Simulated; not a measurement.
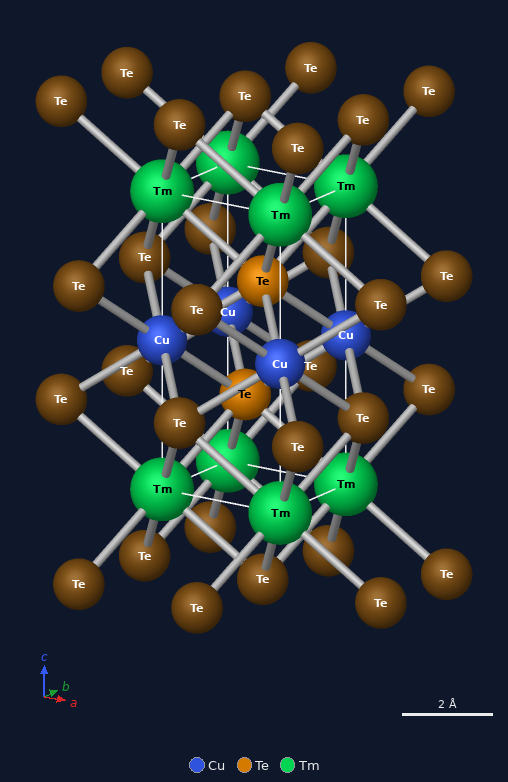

*The input geometry (ball-and-stick view of the cell of the calculation, seen slightly off an axis; neighbours outside the cell are drawn fainter).*

## Density-of-states calculation of TmCuTe2

The run: density-of-states calculation of TmCuTe2 (P-3m1, 4 atoms in the cell). Method and program: DFT PBE, scalar-relativistic, plane waves, PAW, no spin polarisation.

The structure derives from a Materials Project entry. It belongs to a series of runs on one base structure; here: no spin, no U: the state that is screened.

### Input file
```yaml
crystal:
  lattice:
    - [4.1769540086, 0.0, 0.0]
    - [-2.0884770043, 3.6173482818, 0.0]
    - [0.0, 0.0, 6.774705819]
  atoms:
    - { symbol: Cu, position: [0.0, 0.0, 0.5] }
    - { symbol: Te, position: [0.3333333333, 0.6666666667, 0.2806741222] }
    - { symbol: Te, position: [0.6666666667, 0.3333333333, 0.7193258778] }
    - { symbol: Tm, position: [0.0, 0.0, 0.0] }
basis:
  ecutwfc: 420
  ecutrho_ratio: 4
kpoints:
  mp_grid: { grid: [4, 4, 2] }
hamiltonian:
  xc: pbe
scf:
  occupations: { method: gaussian, width: 0.05 }
  n_extra_bands: 26
output:
  forces: true
  stress: true
  eigenvalues: true
  populations: true
  hubbard: { sites: [{ species: Tm, l: f }] }
  dos: { projected: true, de: 0.02 }
  write_density: true
  write_potential: true
  elf: true
  volumetric_format: npy
```

Machine: 4 threads of Intel Xeon (Granite Rapids), 16 GiB of memory available, shared host.

Command:
```bash
dft run input.yaml --threads 4 --pin off --max-ram 6144MiB --backend cpu --events-out ev --progress --plain --runs-dir out
```

### Output
```
Tm: projections on atomic orbitals take those of the free atom [Kr 4d10] 4f13 5s2 5p6 5d0 6s2, of charge +0.00 (hamiltonian.pseudopotentials.projection_atoms); the dataset's partial waves leave at most 2.0e-4 of an orbital's norm unspanned inside its sphere
scf.n_extra_bands = 26 over 37 filled bands (N_el = 74.0): the run solves 63 bands
Engine: dft, x86_64-unknown-linux-gnu
Pseudopotentials: kind: paw
Pseudopotential: Cu, paw, valence charge 19, recommended cutoff 420 eV (normal), Cu.paw
Pseudopotential: Te, paw, valence charge 16, recommended cutoff 420 eV (normal), Te.paw
Pseudopotential: Tm, paw, valence charge 23, recommended cutoff 420 eV (normal), Tm.paw
Functional definition: PBE
  parameter kappa = 0.804
  parameter beta = 0.06672455060314922
  exchange = pbe_x(kappa = kappa, mu = beta*pi^2/3)
  correlation = pbe_c(beta = beta)
Crystal: 4 atoms, lattice volume = 102.362 Å³
Basis set: ecut = 420 eV, 1985 PW (Γ), exchange–correlation on 60×60×96 points (8 copies of the dense FFT grid, shifted against one another)
Bands: 63, of which v1, the nominal top of the filled ones, is band 37 counted from 1 (36 counted from 0)
Symmetry: 12 space group operations
Space group: P-3m1 (ITA 164), of the structure as read, at distance tolerance 4.7e-5 Å
k-points: 8 of 32
Non-local potential: Cu, projectors of the file, l = 0: 3, l = 1: 2, l = 2: 3, l = 3: 1
Non-local potential: Te, projectors of the file, l = 0: 2, l = 1: 2, l = 2: 2, l = 3: 2
Non-local potential: Tm, projectors of the file, l = 0: 3, l = 1: 2, l = 2: 2, l = 3: 3
PAW form: soft (Blöchl's): semilocal exchange-correlation on the pseudo side does not see the compensation charge
PAW one-centre angular grid: Cu, 590 points (default); XC on 64 Gauss nodes
PAW one-centre angular grid: Te, 590 points (default); XC on 64 Gauss nodes
PAW one-centre angular grid: Tm, 590 points (default); XC on 64 Gauss nodes
Initial density: superposition of atomic densities (neutral atoms: chi_scale 0, normalization atom), corrected by the library's trained network
Initial wavefunctions: pseudopotential atomic-orbital guess
Functional: x = pbe(κ = 0.804, μ = 0.2195149727645171), c = pbe(β = 0.06672455060314922)
SCF iter   1: F=—  HF=-33499.246622 eV  |F-HF|=—  |Δ(HF+E_count)|=         —  Δρ=3.24e-2  dr2=9.74e-1  ethr=1.77e-3  ⟨swp⟩=5.5  Hψ=2269  notcnv=0  defer=107
preconditioner: auto → LDOS  [insulator: Δε(μ)=0.105 eV  Ē_g=14.913 eV  σ=0.050 eV  W_gap=0.74  n_scr=34 (ndim 8)  ℏωp=24.3 eV  f_vac=0.018  D(μ)=9.36/eV (n_scr^D=110)  ε∞_Penn≈3.7  β→1.0]
SCF iter   2: F=—  HF=-33499.222517 eV  |F-HF|=—  |Δ(HF+E_count)|=   2.41e-2  Δρ=2.22e-2  dr2=3.67e-1  ethr=1.32e-3  ⟨swp⟩=2.0  Hψ=674  notcnv=0  defer=139
SCF iter   3: F=—  HF=-33499.220995 eV  |F-HF|=—  |Δ(HF+E_count)|=   1.52e-3  Δρ=1.23e-2  dr2=5.34e-2  ethr=4.96e-4  ⟨swp⟩=1.8  Hψ=404  notcnv=0  defer=148
SCF iter   4: F=—  HF=-33499.223690 eV  |F-HF|=—  |Δ(HF+E_count)|=   2.69e-3  Δρ=9.77e-3  dr2=3.36e-2  ethr=7.22e-5  ⟨swp⟩=2.1  Hψ=633  notcnv=0  defer=148
SCF iter   5: F=—  HF=-33499.217713 eV  |F-HF|=—  |Δ(HF+E_count)|=   5.98e-3  Δρ=5.13e-3  dr2=1.19e-2  ethr=4.54e-5  ⟨swp⟩=1.1  Hψ=472  notcnv=0  defer=144
SCF iter   6: F=—  HF=-33499.216685 eV  |F-HF|=—  |Δ(HF+E_count)|=   1.03e-3  Δρ=1.65e-3  dr2=8.90e-4  ethr=1.60e-5  ⟨swp⟩=1.1  Hψ=384  notcnv=0  defer=144
SCF iter   7: F=—  HF=-33499.216650 eV  |F-HF|=—  |Δ(HF+E_count)|=   3.44e-5  Δρ=5.53e-4  dr2=1.35e-4  ethr=1.20e-6  ⟨swp⟩=1.4  Hψ=430  notcnv=0  defer=143
SCF iter   8: F=—  HF=-33499.216755 eV  |F-HF|=—  |Δ(HF+E_count)|=   1.05e-4  Δρ=1.74e-3  dr2=2.69e-3  ethr=1.83e-7  ⟨swp⟩=2.0  Hψ=581  notcnv=0  defer=143  recentre
SCF iter   9: F=—  HF=-33499.216707 eV  |F-HF|=—  |Δ(HF+E_count)|=   4.84e-5  Δρ=5.87e-4  dr2=2.92e-4  ethr=1.83e-7  ⟨swp⟩=2.0  Hψ=493  notcnv=0  defer=143
SCF iter  10: F=—  HF=-33499.216698 eV  |F-HF|=—  |Δ(HF+E_count)|=   8.47e-6  Δρ=1.58e-4  dr2=1.08e-5  ethr=1.83e-7  ⟨swp⟩=1.0  Hψ=356  notcnv=0  defer=143
SCF iter  11: F=—  HF=-33499.216690 eV  |F-HF|=—  |Δ(HF+E_count)|=   7.96e-6  Δρ=1.04e-4  dr2=8.76e-6  ethr=1.46e-8  ⟨swp⟩=1.6  Hψ=401  notcnv=0  defer=143
SCF iter  12: F=—  HF=-33499.216690 eV  |F-HF|=—  |Δ(HF+E_count)|=   1.44e-7  Δρ=1.29e-4  dr2=1.44e-5  ethr=1.18e-8  ⟨swp⟩=1.4  Hψ=359  notcnv=0  defer=143
SCF iter  13: F=—  HF=-33499.216690 eV  |F-HF|=—  |Δ(HF+E_count)|=   3.62e-7  Δρ=1.25e-5  dr2=7.54e-8  ethr=1.35e-10  ⟨swp⟩=20.0  Hψ=5076  notcnv=0
SCF iter  14: F=-33499.216690 eV  HF=-33499.216690 eV  |F-HF|=5.91e-9  |Δ(HF+E_count)|=   1.02e-8  Δρ=2.71e-6  dr2=7.12e-9  ethr=1.02e-10  ⟨swp⟩=8.0  Hψ=2419  notcnv=0
SCF 1 converged in 14 iterations: F = -33499.216690 eV  dr2 = 7.12e-9
  greatest PAW one-centre occupation: 1.000 electrons in one spin orbital (limit 2), on the Cu atom at site 0 (counted from 0), in its partial waves of l = 0
```

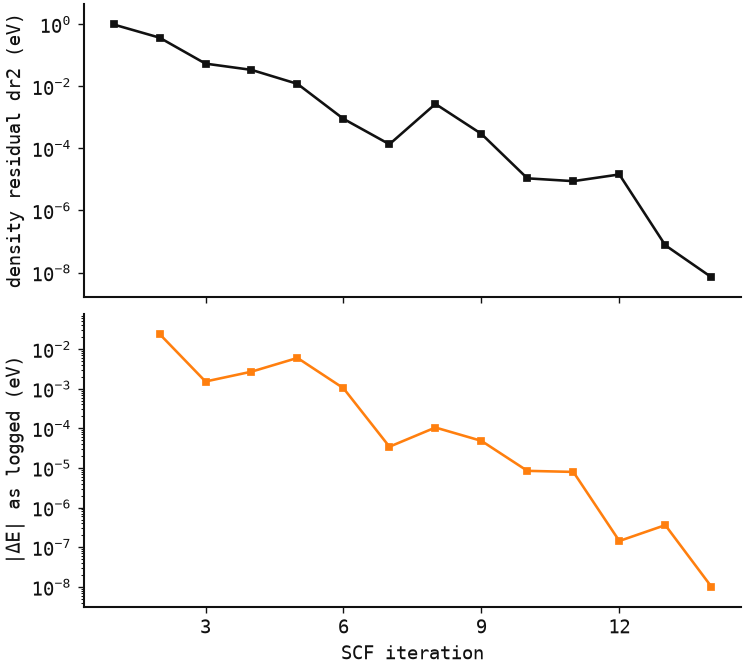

*Convergence of the self-consistent field: density residual dr2 and size of the energy change against the SCF iteration.*

The residual comes down, with one marked jump up, by a factor of about 20, at step 8.

```
SCF converged after 14 iterations
Free energy (F): -33499.216690 eV
Harris-Foulkes:  -33499.216690 eV  (|F-HF|=5.91e-9)
Internal energy: -33499.196028 eV  (E = F + TS)
E sigma→0 (E₀):  -33499.206359 eV
Entropy (-TS):   -0.020662 eV (-5.165 meV/atom)
Fermi energy:    11.348048 eV
--- Per-component energies (eV) ---
  E_band       = -866.403890
  E_kinetic    = 1016.307610
  E_local      = -13586.535242  (includes V_loc(G=0)·N_el)
  E_nonlocal   = 1273.753932
  E_hartree    = 6415.841127
  E_xc         = -504.336544
  E_vxc        = -519.519993  (∫ρ·V_xc dr)
  E_paw        = -18562.903411  (= ΣΔE_a)
  E_vpaw       = -1882.097117  (= ΣTr[D̂ρ^β])
  E_aug_tail   = -0.000117  (compensation charges beyond the density's cutoff)
  E_ewald      = -9551.323384
  E_smearing   = -0.020662  (= −TS)
  E_closure    = 0.000000  (closes the sum)
  Σ components = -33499.216690   (vs F -33499.216690, Δ=0.00e0)
--- Forces (eV/Å), atoms counted from 1 ---
  atom   1  Cu    -0.00000000     0.00000000     0.00000000
  atom   2  Te    -0.00000000    -0.00000000    -0.02987415
  atom   3  Te     0.00000000     0.00000000     0.02987415
  atom   4  Tm    -0.00000000    -0.00000000     0.00000000
  max |Σ_I F_I| component: 2.17e-19 eV/Å
--- Stress (GPa, compression-positive) ---
        0.265911       0.000000       0.000000
        0.000000       0.265911      -0.000000
        0.000000      -0.000000       0.448016
  P = ⅓ Tr σ = 0.3266 GPa (3.266 kbar)
--- Band table (eV; the first three rows and the last of 8) ---
  k-point 0: bands = ["-100.7288", "-58.1307", "-58.1307", "-58.1120", "-38.1659", "-25.1235", "-25.1235", "-25.1201", "-25.1201", "-25.1157", "-25.1157", "-25.1155", "-25.1155", "-25.1108", "-25.1105", "-11.5887", "-11.5132", "-11.5132", "-0.7530", "0.7460", "6.0967", "8.2032", "8.2032", "8.9992", "9.0253", "9.0253", "10.5749", "10.5749", "10.6771", "10.7564", "10.7564", "11.2186", "11.2186", "11.2568", "11.2572", "11.6010", "11.6010", "11.7345", "13.6784", "14.1821", "14.6777", "14.7045", "14.7045", "15.9812", "15.9812", "16.6863", "16.6863", "19.1776", "19.2480", "21.1236", "21.1236", "21.1950", "21.6876", "22.2347", "22.2347", "24.0195", "24.0961", "24.0961", "26.1031", "26.1031", "27.8965", "28.8766", "29.2347"]
  k-point 1: bands = ["-100.7287", "-58.1307", "-58.1307", "-58.1120", "-38.1659", "-25.1238", "-25.1238", "-25.1197", "-25.1197", "-25.1161", "-25.1161", "-25.1153", "-25.1153", "-25.1107", "-25.1105", "-11.5899", "-11.5132", "-11.5132", "-0.3538", "0.1362", "7.5799", "8.3079", "8.3079", "8.4383", "9.0337", "9.0337", "9.2517", "10.0258", "10.0258", "10.9337", "10.9337", "11.2260", "11.2289", "11.2289", "11.2568", "11.3069", "11.9439", "11.9439", "13.4555", "14.1456", "14.1456", "15.1279", "16.4785", "16.4785", "16.9265", "17.5131", "18.2004", "18.2004", "18.4997", "18.6533", "18.6533", "21.2753", "21.8695", "21.8695", "22.1944", "25.4016", "25.4016", "25.7611", "26.8215", "27.2076", "27.2076", "27.4197", "27.4689"]
  k-point 2: bands = ["-100.7288", "-58.1308", "-58.1307", "-58.1120", "-38.1646", "-25.1235", "-25.1234", "-25.1204", "-25.1193", "-25.1165", "-25.1153", "-25.1153", "-25.1146", "-25.1100", "-25.1098", "-11.5750", "-11.5684", "-11.5255", "-0.2573", "0.7925", "6.7903", "7.6985", "8.1212", "8.2674", "8.9240", "8.9911", "9.2739", "9.5125", "9.9246", "10.7825", "10.8387", "11.2023", "11.2172", "11.2240", "11.2758", "11.2792", "11.3785", "11.4283", "13.0443", "14.6894", "15.1447", "15.7191", "16.1651", "16.6361", "16.6848", "17.3842", "18.6980", "18.8169", "19.2587", "19.7698", "20.7233", "21.7371", "22.0454", "22.6823", "23.8194", "24.4114", "25.5018", "25.5436", "25.7246", "27.0162", "27.5219", "27.7690", "27.9752"]
  k-point 7: bands = ["-100.7288", "-58.1308", "-58.1308", "-58.1120", "-38.1634", "-25.1236", "-25.1223", "-25.1213", "-25.1191", "-25.1162", "-25.1152", "-25.1147", "-25.1145", "-25.1092", "-25.1091", "-11.6050", "-11.5622", "-11.5550", "0.4552", "0.7718", "6.7151", "7.0339", "7.8894", "8.2343", "8.4692", "8.7694", "9.1402", "9.2041", "9.4378", "10.5026", "10.6454", "11.1807", "11.1818", "11.1925", "11.2087", "11.2507", "11.3070", "11.3095", "13.8615", "14.0075", "15.1824", "15.7157", "16.5214", "17.2964", "17.8326", "17.9011", "18.2350", "19.2476", "19.4337", "20.8468", "21.3741", "22.3357", "23.3200", "23.6518", "24.8610", "24.9274", "25.9470", "26.0904", "26.0941", "26.6620", "27.2301", "27.7935", "28.3745"]
--- Löwdin populations: 4 sites ---
  site symbol       q [e]
     0     Cu     18.4190
     1     Te     16.0385
     2     Te     16.0385
     3     Tm     23.3023
  spilling = 0.002726 (of n_electrons = 74.000000)
--- Occupation matrices: 1 shell (Löwdin-built; ε = 2.00e-2, provisional) ---
  Tm3 f_4F: site group D3d (-3m)
  Tm3 f_4F -      Tr n = 6.3940  λ = 0.861 0.861 0.886 0.908 0.953 0.962 0.962  [2× z(x2-y2) 0.33 Eu(1.00) | y(3x2-y2) 0.95 A2u(1.00) | z3 0.95 A2u(1.00) | 3× x(x2-3y2) 0.33 Eu(0.67)]
  Tr n, λ and their labels are of the run-group-symmetrised matrices; stabiliser: 24 of 24 elements of G0×{1,Θ} (closed), max defect 4.7e-15 at τ = 4.2e-3
```

### File populations.tsv
```
# site	symbol	l	j	q
# orbitals = lowdin
# n_electrons = 74.000000
# spilling = 0.002726
# projection_atom_Tm: [Kr 4d10] 4f13 5s2 5p6 5d0 6s2
0	Cu	0_3S	-	1.995600
0	Cu	0_4S	-	0.642674
0	Cu	1_3P	-	5.998741
0	Cu	2_3D	-	9.781984
1	Te	0_5S	-	1.677993
1	Te	1_5P	-	4.363674
1	Te	2_4D	-	9.996819
2	Te	0_5S	-	1.677993
2	Te	1_5P	-	4.363674
2	Te	2_4D	-	9.996819
3	Tm	0_5S	-	1.967511
3	Tm	0_6S	-	0.488690
3	Tm	1_5P	-	5.990893
3	Tm	2_5D	-	2.067257
3	Tm	3_4F	-	12.787950
```

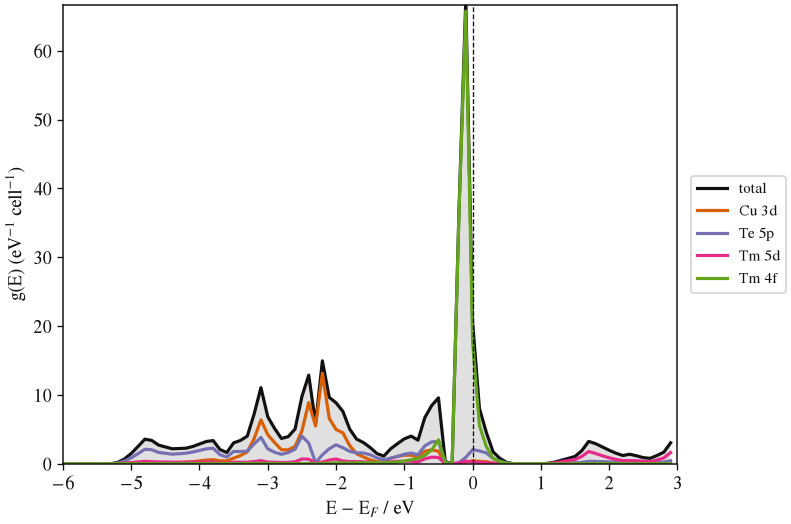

*Density of states (projected on Löwdin-orthogonalised atomic shells), with energies from the Fermi level.*

There are states at the Fermi level: a metal at this level of theory.

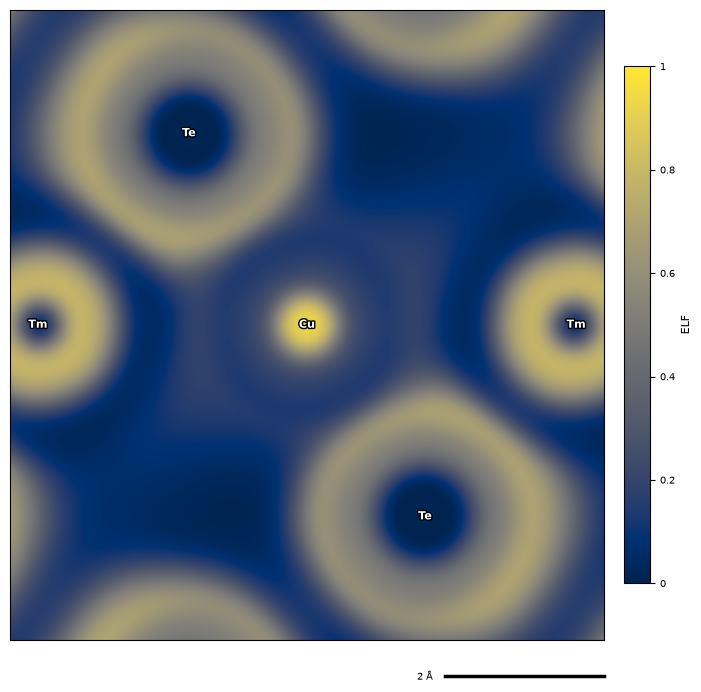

*Electron localisation function on the (110) plane of the conventional cell.*

Atoms in the plane: Cu, Te and Tm. Cu–Te (2.83 Å): the ELF is about 0.50 at the midpoint. Tm–Te (3.07 Å): the ELF peaks at about 0.70 in the valence shell of Te, 1.3 Å from its nucleus, and drops to about 0.15 between the two atoms; a polar contact without a shared pair, in a metal. The strong features right at Cu and Tm lie inside the PAW spheres (semicore, d or f shells) and say nothing about bonding. Core electrons are frozen (PAW), so the fields are smoothed inside the atomic spheres.

### Results in brief

```json
{"quantity": "outcome", "value": "converged"}
{"quantity": "space group (tolerance 0.01 Å)", "value": "P-3m1 (164)"}
{"quantity": "electrons treated", "value": "74"}
{"quantity": "free energy", "value": "−33499.2167 eV"}
{"quantity": "Fermi energy", "value": "11.348 eV"}
{"quantity": "gap on the k-point mesh", "value": "none (metallic)"}
{"quantity": "pressure", "value": "0.33 GPa"}
{"quantity": "largest force (length of the vector)", "value": "0.030 eV/Å"}
{"quantity": "wall time", "value": "1.1 s (CPU time 3.2 s)"}
{"quantity": "peak memory", "value": "0.53 GiB"}
```

### Notes

The f shell of Tm is treated without spin polarisation, U or localised f states, so volume, moduli and energies can differ much from those of the real material.
